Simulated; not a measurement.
# SnO monolayer: density of states by element and shell

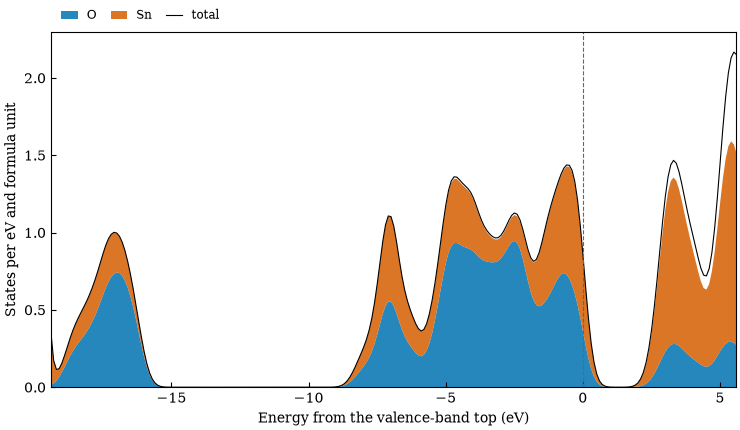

SnO monolayer, a = 3.799 Å in the plane. A PBEsol calculation by the program (a plane-wave cutoff of 420 eV and 8 × 8 × 1 k-points). The curves are smoothed (Gaussian, σ = 0.29 eV). Zero is the top of the valence band.

The uppermost 1 eV of the filled states is a mix of O 2p (49 %), Sn 5p (26 %) and Sn 5s (24 %). Above the gap of 2.6 eV, the first 1.5 eV of empty states are mainly Sn 5p (68 %) with O 2p (11 %). The highest peak of filled states in the plot, at about −0.6 eV, is a mix of O 2p (53 %), Sn 5s (23 %) and Sn 5p (23 %). The filled states in the plot form two groups, 7.8 eV from each other: 8 electrons per formula unit between −8.3 and 0.0 eV (O 2p leads) and 2 electrons per formula unit between −18.9 and −16.1 eV (O 2s leads).

PBEsol as a rule gives too small a gap.

The run (SCF, states at listed k-points, fields at the nuclei and DOS, PBEsol, SnO, 4 atoms, k-mesh 8×8×1, cutoff 420 eV) took 15 s on 4 threads of Arm Neoverse V1, shared host.
